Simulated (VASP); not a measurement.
# Electron bands of LaPb₃, by element

LaPb₃ in the cubic space group Pm3̄m, a = 4.906 Å. Computed with r²SCAN in VASP (6 × 6 × 6 k-points). The size of the dots shows how much of each state lies on each element, as shares of the weight projected on atoms.

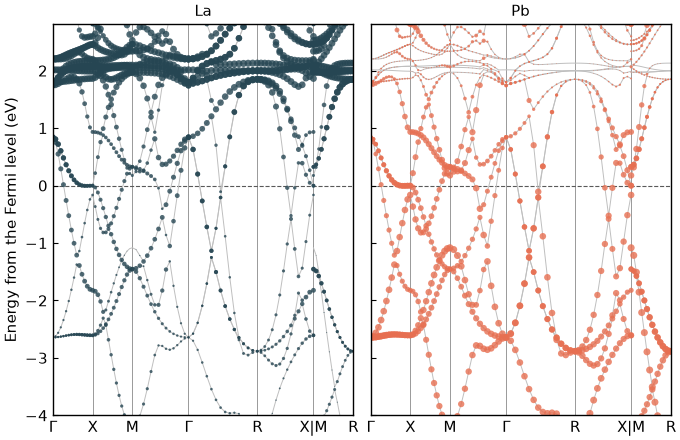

Within 0.3 eV of the Fermi level the states on these lines have 66 % of their weight on Pb and 34 % on La. No spin–orbit coupling is included, which for Pb changes the bands noticeably.

Measured cost: 65 s on 4 MPI ranks of Intel Xeon 6975P-C (Granite Rapids), shared host (VASP, SCF and bands, r2SCAN, LaPb3, 4 atoms, k-mesh 6×6×6, cutoff 400 eV).
